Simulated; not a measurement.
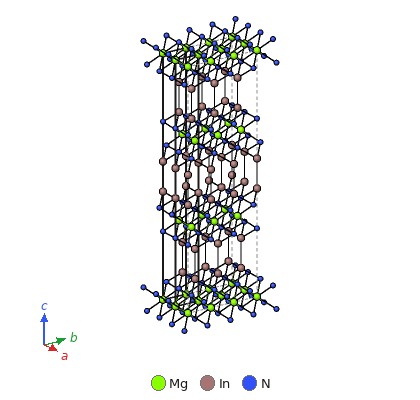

MgIn2N2, space group R-3m (No. 166), a = 3.340 Å, b = 3.340 Å, c = 23.317 Å, α = 90.00°, β = 90.00°, γ = 120.00°. The structure is the input geometry of an electronic-structure calculation and need not be at equilibrium. Forms under 0.4 % of the area are left out.

**Which faces does the BFDH rule predict for this crystal?**

The forms computed, by share of the surface:

```tsv
form	faces	d (Å)	share of area (%)
{003}	2	7.772	55.4
{101}	6	2.871	30.0
{012}	6	2.808	14.6
```

The crystal is plate-like. Widths along a, b and c stand as 1.00 : 1.00 : 0.32.

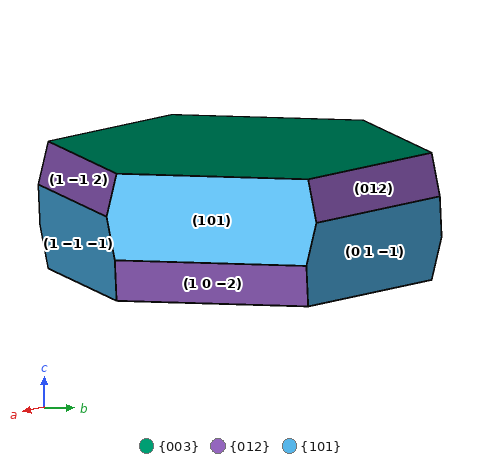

The computed shape, faces indexed. The rule is geometric and ignores bonding and growth conditions.

Timing: the LDA single point behind this (5 atoms in its input) was stopped at its time limit after 38 s of wall time on one thread (processor not recorded). The program was a development build.
